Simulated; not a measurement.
# Preparing KIO3 (R3m) as a host crystal, part 2 of 3

Aim: the runs on the perfect crystal KIO3 (R3m) that a defect calculation needs first.

Plane-wave PAW DFT, PBEsol; relaxation of the host's cell and atoms (the session's first sound run).

So far. Step 3 (Dielectric tensors of the host): The principal values of the electronic dielectric tensor are 3.66, 4.30 and 4.30. The principal values of the static dielectric tensor are 8.86, 11.57 and 11.57.

## (4) Defect free supercell relaxed from its symmetric sites

This step: plane-wave PAW DFT, PBEsol; relaxation of the defect-free supercell from its symmetric sites.

System of this step: KIO3 (R3m). The cell holds 60 atoms: 12 K, 12 I and 36 O. Cell: a = 9.973 Å, b = 9.973 Å, c = 12.336 Å, α = 72.0°, β = 72.0°, γ = 64.8°.

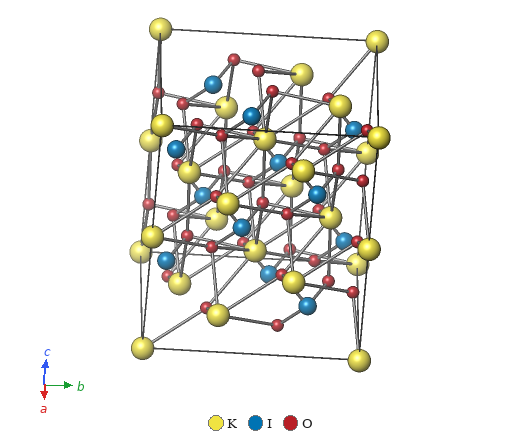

The cell of this step (potassium yellow, iodine blue, oxygen red). Some periodic images of atoms are drawn too.

pristine.symmetric/input.yaml reads:

```yaml
crystal:
  lattice:
    - [-3.0839976954, 5.3416406491, 7.836249998]
    - [6.1679953908, -4.98e-08, 7.836249964]
    - [6.1679953908, 10.6832813978, 6.79e-08]
  atoms:
    - { symbol: K, position: [0.0025710554, 0.0025710554, 0.4987144723] }
    - { symbol: K, position: [0.0025710554, 0.3359043887, 0.165381139] }
    - { symbol: K, position: [0.0025710554, 0.6692377221, 0.3320478057] }
    - { symbol: K, position: [0.5025710554, 0.1692377221, 0.0820478056] }
    - { symbol: K, position: [0.5025710554, 0.5025710554, 0.2487144723] }
    - { symbol: K, position: [0.5025710554, 0.8359043887, 0.415381139] }
    - { symbol: I, position: [0.2543838715, 0.2543838715, 0.3728080642] }
    - { symbol: I, position: [0.2543838715, 0.5877172048, 0.0394747309] }
    - { symbol: I, position: [0.2543838715, 0.9210505382, 0.2061413976] }
    - { symbol: I, position: [0.7543838715, 0.0877172048, 0.2894747309] }
    - { symbol: I, position: [0.7543838715, 0.4210505382, 0.4561413976] }
    - { symbol: I, position: [0.7543838715, 0.7543838715, 0.1228080642] }
    - { symbol: O, position: [0.2741259818, 0.1229388369, 0.014124154] }
    - { symbol: O, position: [0.2741259818, 0.4562721702, 0.1807908206] }
    - { symbol: O, position: [0.2741259818, 0.7896055035, 0.3474574873] }
    - { symbol: O, position: [0.7741259818, 0.2896055035, 0.0974574873] }
    - { symbol: O, position: [0.7741259818, 0.6229388369, 0.264124154] }
    - { symbol: O, position: [0.7741259818, 0.9562721702, 0.4307908206] }
    - { symbol: O, position: [0.2741259818, 0.1229388369, 0.2873434367] }
    - { symbol: O, position: [0.2741259818, 0.4562721702, 0.4540101034] }
    - { symbol: O, position: [0.2741259818, 0.7896055035, 0.12067677] }
    - { symbol: O, position: [0.7741259818, 0.2896055035, 0.37067677] }
    - { symbol: O, position: [0.7741259818, 0.6229388369, 0.0373434367] }
    - { symbol: O, position: [0.7741259818, 0.9562721702, 0.2040101034] }
    - { symbol: O, position: [0.0473452645, 0.0163862209, 0.2340671286] }
    - { symbol: O, position: [0.0473452645, 0.3497195543, 0.4007337954] }
    - { symbol: O, position: [0.0473452645, 0.6830528876, 0.067400462] }
    - { symbol: O, position: [0.5473452645, 0.1830528876, 0.317400462] }
    - { symbol: O, position: [0.5473452645, 0.5163862209, 0.4840671286] }
    - { symbol: O, position: [0.5473452645, 0.8497195543, 0.1507337954] }
    - { symbol: K, position: [0.0025710554, 0.0025710554, 0.9987144723] }
    - { symbol: K, position: [0.0025710554, 0.3359043887, 0.6653811389] }
    - { symbol: K, position: [0.0025710554, 0.6692377221, 0.8320478056] }
    - { symbol: K, position: [0.5025710554, 0.1692377221, 0.5820478056] }
    - { symbol: K, position: [0.5025710554, 0.5025710554, 0.7487144723] }
    - { symbol: K, position: [0.5025710554, 0.8359043887, 0.915381139] }
    - { symbol: I, position: [0.2543838715, 0.2543838715, 0.8728080642] }
    - { symbol: I, position: [0.2543838715, 0.5877172048, 0.5394747309] }
    - { symbol: I, position: [0.2543838715, 0.9210505382, 0.7061413976] }
    - { symbol: I, position: [0.7543838715, 0.0877172048, 0.7894747309] }
    - { symbol: I, position: [0.7543838715, 0.4210505382, 0.9561413976] }
    - { symbol: I, position: [0.7543838715, 0.7543838715, 0.6228080642] }
    - { symbol: O, position: [0.2741259818, 0.1229388369, 0.514124154] }
    - { symbol: O, position: [0.2741259818, 0.4562721702, 0.6807908206] }
    - { symbol: O, position: [0.2741259818, 0.7896055035, 0.8474574873] }
    - { symbol: O, position: [0.7741259818, 0.2896055035, 0.5974574873] }
    - { symbol: O, position: [0.7741259818, 0.6229388369, 0.764124154] }
    - { symbol: O, position: [0.7741259818, 0.9562721702, 0.9307908206] }
    - { symbol: O, position: [0.2741259818, 0.1229388369, 0.7873434367] }
    - { symbol: O, position: [0.2741259818, 0.4562721702, 0.9540101034] }
    - { symbol: O, position: [0.2741259818, 0.7896055035, 0.62067677] }
    - { symbol: O, position: [0.7741259818, 0.2896055035, 0.87067677] }
    - { symbol: O, position: [0.7741259818, 0.6229388369, 0.5373434367] }
    - { symbol: O, position: [0.7741259818, 0.9562721702, 0.7040101034] }
    - { symbol: O, position: [0.0473452645, 0.0163862209, 0.7340671286] }
    - { symbol: O, position: [0.0473452645, 0.3497195543, 0.9007337954] }
    - { symbol: O, position: [0.0473452645, 0.6830528876, 0.567400462] }
    - { symbol: O, position: [0.5473452645, 0.1830528876, 0.817400462] }
    - { symbol: O, position: [0.5473452645, 0.5163862209, 0.9840671286] }
    - { symbol: O, position: [0.5473452645, 0.8497195543, 0.6507337954] }
basis:
  ecutwfc: 420
  xc_grid: 2
hamiltonian:
  xc: pbesol
kpoints:
  mp_grid: { grid: [1, 1, 1], shift: [0.25, 0.25, 0.25] }
scf:
  occupations: { method: fermi_dirac, width: 0.01 }
  max_iter: 80
output:
  forces: true
relax:
  f_tol: 0.01
  max_steps: 60
  escape_saddle: false
checkpoint:
  write: "../pristine.symmetric.run"
  compress: false
  write_wavefunctions: false
  write_every: 100000
```

Run with:

```
> dft run input.yaml --threads 4 --pin off --max-ram 14131MiB --backend cpu --events-out ev --progress --plain --runs-dir out
```

Numbers of over 12 decimals in the logs are rounded to 6 here.

Output:

```text
[...]
Crystal: 60 atoms, lattice volume = 1032.730 Å³
Basis set: ecut = 420 eV, 20191 PW (Γ), exchange–correlation on 144×144×180 points (8 copies of the dense FFT grid, shifted against one another)
Bands: 324, of which v1, the nominal top of the filled ones, is band 264 counted from 1 (263 counted from 0)
Symmetry: 12 space group operations
[...]
k-points: 1
[...]
SCF iter   1: F=—  HF=-127538.167357 eV  |F-HF|=—  |Δ(HF+E_count)|=         —  Δρ=1.28e-2  dr2=1.39e0  ethr=1.77e-3  ⟨swp⟩=7.0  Hψ=1598  notcnv=0  defer=26
[...]
SCF iter   7: F=-127537.810639 eV  HF=-127537.810638 eV  |F-HF|=1.26e-6  |Δ(HF+E_count)|=   1.69e-5  Δρ=1.12e-5  dr2=1.69e-6  ethr=4.73e-10  ⟨swp⟩=4.0  Hψ=1060  notcnv=0
SCF 1 converged in 7 iterations: F = -127537.810639 eV  dr2 = 1.69e-6
[...]
relax step   1: F+E_penalty+E_count = -127537.81063905 eV  Δ(F+E_penalty+E_count) = +0.000e0 eV  max|allowed force component| = 1.539e-1 eV/Å  Δτ_max = 0.0000 Å  (7 SCF iters, dr2 threshold 2.50e-6 eV, accepted)
[...]
relax step   2: F+E_penalty+E_count = -127537.81669551 eV  Δ(F+E_penalty+E_count) = -6.056e-3 eV  max|allowed force component| = 5.479e-2 eV/Å  Δτ_max = 0.0180 Å  (7 SCF iters, dr2 threshold 1.48e-6 eV, accepted)
relax step   3: F+E_penalty+E_count = -127537.82149683 eV  Δ(F+E_penalty+E_count) = -4.801e-3 eV  max|allowed force component| = 2.172e-2 eV/Å  Δτ_max = 0.0140 Å  (7 SCF iters, dr2 threshold 1.88e-7 eV, accepted)
SCF iter   1: F=—  HF=-127537.822419 eV  |F-HF|=—  |Δ(HF+E_count)|=         —  Δρ=1.33e-4  dr2=1.03e-4  ethr=2.34e-7  ⟨swp⟩=4.0  Hψ=615  notcnv=0  defer=56
[...]
SCF iter   6: F=-127537.821651 eV  HF=-127537.821651 eV  |F-HF|=1.02e-8  |Δ(HF+E_count)|=   2.69e-8  Δρ=1.64e-6  dr2=2.69e-8  ethr=1.89e-11  ⟨swp⟩=4.0  Hψ=959  notcnv=0
SCF 4 converged in 6 iterations: F = -127537.821651 eV  dr2 = 2.69e-8
relax step   4: F+E_penalty+E_count = -127537.82165102 eV  Δ(F+E_penalty+E_count) = -1.542e-4 eV  max|allowed force component| = 6.159e-3 eV/Å  Δτ_max = 0.0011 Å  (6 SCF iters, accepted)
SCF converged after 6 iterations
Free energy (F): -127537.821651 eV
[...]
Internal energy: -127537.821651 eV  (E = F + TS)
E sigma→0 (E₀):  -127537.821651 eV
Fermi energy:    6.811149 eV
[...]
--- Forces (eV/Å), atoms counted from 1 ---
  atom   1  K      0.00014659     0.00015442     0.00041042
  atom   2  K      0.00014659     0.00015442     0.00041042
  atom   3  K      0.00014659     0.00015442     0.00041042
  atom   4  K      0.00014659     0.00015442     0.00041042
  atom   5  K      0.00014659     0.00015442     0.00041042
  atom   6  K      0.00014659     0.00015442     0.00041042
  atom   7  I     -0.00037725    -0.00616277     0.00099387
  atom   8  I     -0.00037725    -0.00616277     0.00099387
  atom   9  I     -0.00037725    -0.00616277     0.00099387
  atom  10  I     -0.00037725    -0.00616277     0.00099387
  atom  11  I     -0.00037725    -0.00616277     0.00099387
  atom  12  I     -0.00037725    -0.00616277     0.00099387
  atom  13  O      0.00005520     0.00261182    -0.00296019
  atom  14  O      0.00005520     0.00261182    -0.00296019
  atom  15  O      0.00005520     0.00261182    -0.00296019
  atom  16  O      0.00005520     0.00261182    -0.00296019
  atom  17  O      0.00005520     0.00261182    -0.00296019
  atom  18  O      0.00005520     0.00261182    -0.00296019
  atom  19  O      0.00007794     0.00161548     0.00089307
  atom  20  O      0.00007794     0.00161548     0.00089307
  atom  21  O      0.00007794     0.00161548     0.00089307
  atom  22  O      0.00007794     0.00161548     0.00089307
  atom  23  O      0.00007794     0.00161548     0.00089307
  atom  24  O      0.00007794     0.00161548     0.00089307
  atom  25  O      0.00009630     0.00176253     0.00066941
  atom  26  O      0.00009630     0.00176253     0.00066941
  atom  27  O      0.00009630     0.00176253     0.00066941
  atom  28  O      0.00009630     0.00176253     0.00066941
  atom  29  O      0.00009630     0.00176253     0.00066941
  atom  30  O      0.00009630     0.00176253     0.00066941
  atom  31  K      0.00014659     0.00015442     0.00041042
  atom  32  K      0.00014659     0.00015442     0.00041042
  atom  33  K      0.00014659     0.00015442     0.00041042
  atom  34  K      0.00014659     0.00015442     0.00041042
  atom  35  K      0.00014659     0.00015442     0.00041042
  atom  36  K      0.00014659     0.00015442     0.00041042
  atom  37  I     -0.00037725    -0.00616277     0.00099387
  atom  38  I     -0.00037725    -0.00616277     0.00099387
  atom  39  I     -0.00037725    -0.00616277     0.00099387
  atom  40  I     -0.00037725    -0.00616277     0.00099387
[...]
atom  49  O      0.00007794     0.00161548     0.00089307
  atom  50  O      0.00007794     0.00161548     0.00089307
  atom  51  O      0.00007794     0.00161548     0.00089307
  atom  52  O      0.00007794     0.00161548     0.00089307
  atom  53  O      0.00007794     0.00161548     0.00089307
  atom  54  O      0.00007794     0.00161548     0.00089307
  atom  55  O      0.00009630     0.00176253     0.00066941
  atom  56  O      0.00009630     0.00176253     0.00066941
  atom  57  O      0.00009630     0.00176253     0.00066941
  atom  58  O      0.00009630     0.00176253     0.00066941
  atom  59  O      0.00009630     0.00176253     0.00066941
  atom  60  O      0.00009630     0.00176253     0.00066941
  max |Σ_I F_I| component: 2.22e-4 eV/Å
--- Relaxed structure (4 steps of the walk, 4 accepted, 0 SCFs on fresh bases) ---
  F+E_penalty+E_count = -127537.82165102 eV   max|allowed force component| = 6.159e-3 eV/Å
  atoms:
    - { symbol: K, position: [0.002403, 0.003059, 0.498049] }
    - { symbol: K, position: [0.002403, 0.336393, 0.164716] }
    - { symbol: K, position: [0.002403, 0.669726, 0.331383] }
    - { symbol: K, position: [0.502403, 0.169726, 0.081383] }
    - { symbol: K, position: [0.502403, 0.503059, 0.248049] }
    - { symbol: K, position: [0.502403, 0.836393, 0.414716] }
    - { symbol: I, position: [0.254246, 0.254650, 0.372391] }
    - { symbol: I, position: [0.254246, 0.587984, 0.039057] }
    - { symbol: I, position: [0.254246, 0.921317, 0.205724] }
    - { symbol: I, position: [0.754246, 0.087984, 0.289057] }
    - { symbol: I, position: [0.754246, 0.421317, 0.455724] }
    - { symbol: I, position: [0.754246, 0.754650, 0.122391] }
    - { symbol: O, position: [0.275242, 0.123356, 0.014354] }
    - { symbol: O, position: [0.275242, 0.456689, 0.181021] }
    - { symbol: O, position: [0.275242, 0.790023, 0.347688] }
    - { symbol: O, position: [0.775242, 0.290023, 0.097688] }
    - { symbol: O, position: [0.775242, 0.623356, 0.264354] }
    - { symbol: O, position: [0.775242, 0.956689, 0.431021] }
    - { symbol: O, position: [0.273564, 0.122445, 0.287817] }
    - { symbol: O, position: [0.273564, 0.455779, 0.454484] }
    - { symbol: O, position: [0.273564, 0.789112, 0.121150] }
    - { symbol: O, position: [0.773564, 0.289112, 0.371150] }
    - { symbol: O, position: [0.773564, 0.622445, 0.037817] }
    - { symbol: O, position: [0.773564, 0.955779, 0.204484] }
    - { symbol: O, position: [0.047097, 0.015708, 0.234446] }
    - { symbol: O, position: [0.047097, 0.349041, 0.401113] }
    - { symbol: O, position: [0.047097, 0.682374, 0.067780] }
    - { symbol: O, position: [0.547097, 0.182374, 0.317780] }
    - { symbol: O, position: [0.547097, 0.515708, 0.484446] }
    - { symbol: O, position: [0.547097, 0.849041, 0.151113] }
    - { symbol: K, position: [0.002403, 0.003059, 0.998049] }
    - { symbol: K, position: [0.002403, 0.336393, 0.664716] }
    - { symbol: K, position: [0.002403, 0.669726, 0.831383] }
    - { symbol: K, position: [0.502403, 0.169726, 0.581383] }
    - { symbol: K, position: [0.502403, 0.503059, 0.748049] }
    - { symbol: K, position: [0.502403, 0.836393, 0.914716] }
    - { symbol: I, position: [0.254246, 0.254650, 0.872391] }
    - { symbol: I, position: [0.254246, 0.587984, 0.539057] }
    - { symbol: I, position: [0.254246, 0.921317, 0.705724] }
    - { symbol: I, position: [0.754246, 0.087984, 0.789057] }
    - { symbol: I, position: [0.754246, 0.421317, 0.955724] }
    - { symbol: I, position: [0.754246, 0.754650, 0.622391] }
    - { symbol: O, position: [0.275242, 0.123356, 0.514354] }
    - { symbol: O, position: [0.275242, 0.456689, 0.681021] }
    - { symbol: O, position: [0.275242, 0.790023, 0.847688] }
    - { symbol: O, position: [0.775242, 0.290023, 0.597688] }
    - { symbol: O, position: [0.775242, 0.623356, 0.764354] }
    - { symbol: O, position: [0.775242, 0.956689, 0.931021] }
    - { symbol: O, position: [0.273564, 0.122445, 0.787817] }
    - { symbol: O, position: [0.273564, 0.455779, 0.954484] }
    - { symbol: O, position: [0.273564, 0.789112, 0.621150] }
    - { symbol: O, position: [0.773564, 0.289112, 0.871150] }
    - { symbol: O, position: [0.773564, 0.622445, 0.537817] }
    - { symbol: O, position: [0.773564, 0.955779, 0.704484] }
    - { symbol: O, position: [0.047097, 0.015708, 0.734446] }
    - { symbol: O, position: [0.047097, 0.349041, 0.901113] }
    - { symbol: O, position: [0.047097, 0.682374, 0.567780] }
    - { symbol: O, position: [0.547097, 0.182374, 0.817780] }
    - { symbol: O, position: [0.547097, 0.515708, 0.984446] }
    - { symbol: O, position: [0.547097, 0.849041, 0.651113] }
```

The job ended after 53 s (4 threads of Arm Neoverse V1, shared host; peak memory 1.9 GiB).

The steps of the relaxation:

```csv
step,energy less that of the first step (eV),largest force component (eV/Å)
1,0.0000,0.1539
2,-0.0061,0.0548
3,-0.0109,0.0217
4,-0.0110,0.0062
```

The run keeps the 12 symmetry operations that it works with, so distortions that break them were not tested.

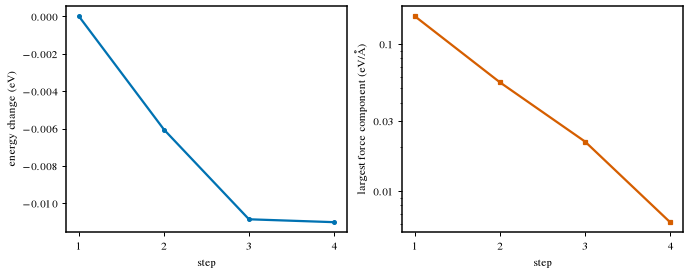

Energy and largest force along the relaxation.

The atoms that moved most (Å):

```csv
atom,dx,dy,dz,length
O45,0.001,0.008,0.012,0.015
O15,0.001,0.008,0.012,0.015
O46,0.001,0.008,0.012,0.015
O16,0.001,0.008,0.012,0.015
O14,0.001,0.008,0.012,0.015
O48,0.001,0.008,0.012,0.015
O18,0.001,0.008,0.012,0.015
O44,0.001,0.008,0.012,0.015
```

First to last step the energy falls by 0.011 eV; the largest move, 0.015 Å, is that of O45 and 11 other atoms alike.

(Continued in part 3 of 3.)

[Logs are printed without paths, hosts, clocks, repeated set-up lines and the standing remarks that a program may print on its own settings, such as how far it seeks lower states.]

[Hosts, paths, dates, database ids (printed as entryN), source tags and the programs' standing remarks are cut or masked in the printed files.]

[Runs of the host that timed out are not shown.]

[For some hosts the program warned that the k-mesh of the response run may be too coarse for force constants and the static dielectric constant; such warnings are not always shown.]

[The program warned that the k-mesh of a response run behind this text may be too coarse: force constants, and the static dielectric constant and all else formed from them, are not shown converged.]
